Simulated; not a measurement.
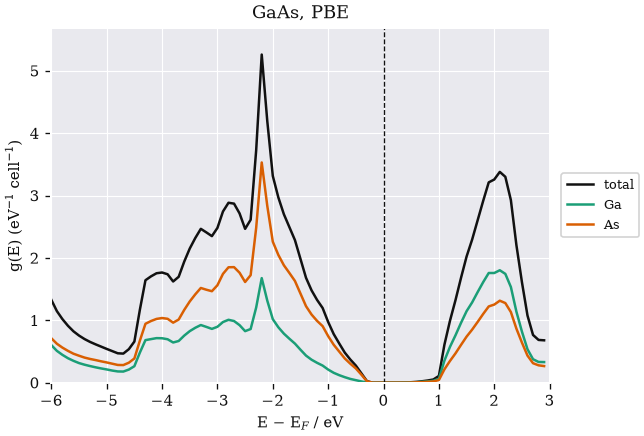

Density of states. Energies are counted from the Fermi level. The partial curves are projected on Löwdin-orthogonalised atomic shells.

System: GaAs, space group P6_3mc (No. 186), 4 atoms in the cell.

Method: DFT PBE, scalar-relativistic, plane waves, PAW, no spin polarisation, 9×9×4 k mesh, 420 eV cutoff.

### Where is the tallest peak in the window, and which states make it?

The tallest peak in the window is at −2.2 eV; by projected weight it is As (70 %) and Ga (30 %).

The k mesh is coarse for this system.

The PBE single point behind this (4 atoms in its input) took 5.4 s (wall time) on one thread (processor not recorded). The program was a development build.
